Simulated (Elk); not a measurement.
System: W (slab).

Input

```
tasks
  0
  33
  43
  53

xctype
  20

rgkmax
  8.0

gmaxvr
  14.0

lmaxapw
  9

lmaxo
  8

nrmtscf
  1.5

nempty
  8

epspot
  1e-06

epsengy
  1e-05

maxscl
  120

stype
  3

swidth
  0.001837466

tforce
  .true.

plot3d
  0 0 0
  1 0 0
  0 1 0
  0 0 1
  11 11 90

tshift
  .false.

sppath
  './'

avec
  5.42512691867 0.00000000000 0.00000000000
  0.00000000000 5.42512691867 0.00000000000
  0.00000000000 0.00000000000 47.52661203434

atoms
  1
  'W.in'
  6
  0.5000000000 0.5000000000 0.2982107356   0.000 0.000 0.000
  0.0000000000 0.0000000000 0.3789264414   0.000 0.000 0.000
  0.5000000000 0.5000000000 0.4596421471   0.000 0.000 0.000
  0.0000000000 0.0000000000 0.5403578529   0.000 0.000 0.000
  0.5000000000 0.5000000000 0.6210735586   0.000 0.000 0.000
  0.0000000000 0.0000000000 0.7017892644   0.000 0.000 0.000

ngridk
  6 6 1
```

Command:

```sh
OMP_NUM_THREADS=8 elk
```

Method: Kohn-Sham DFT of a periodic cell, PBE, APW+lo in Elk 11.2.3 (patched build).

Question: What will maps of the electron density and electron localisation function show?

Answer: W–W (2.87 Å): ρ at the midpoint is about 0.37 e/Å³; the ELF is about 0.45 at the midpoint.

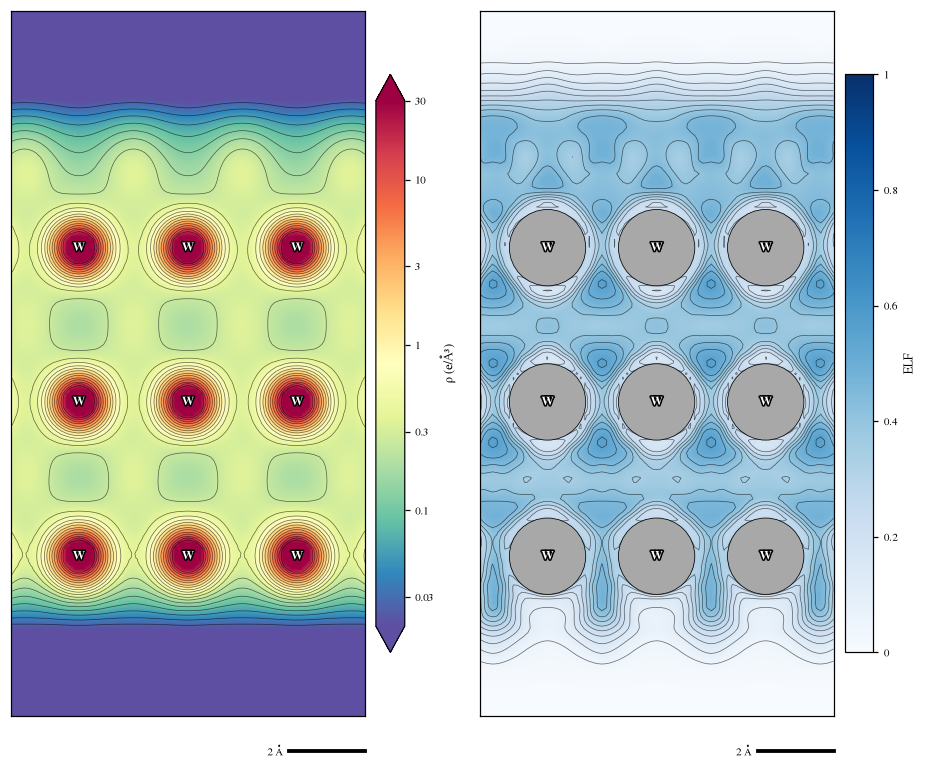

Computed electron density and electron localisation function on the (010) plane of the calculation cell, a cut from vacuum to vacuum, in this order. Grey discs cover the atomic cores in the ELF map. 

The PBE single point behind this (6 atoms in its input) needed 1.8 min of wall time on 8 threads of Arm Neoverse V2. The host was shared with other jobs.
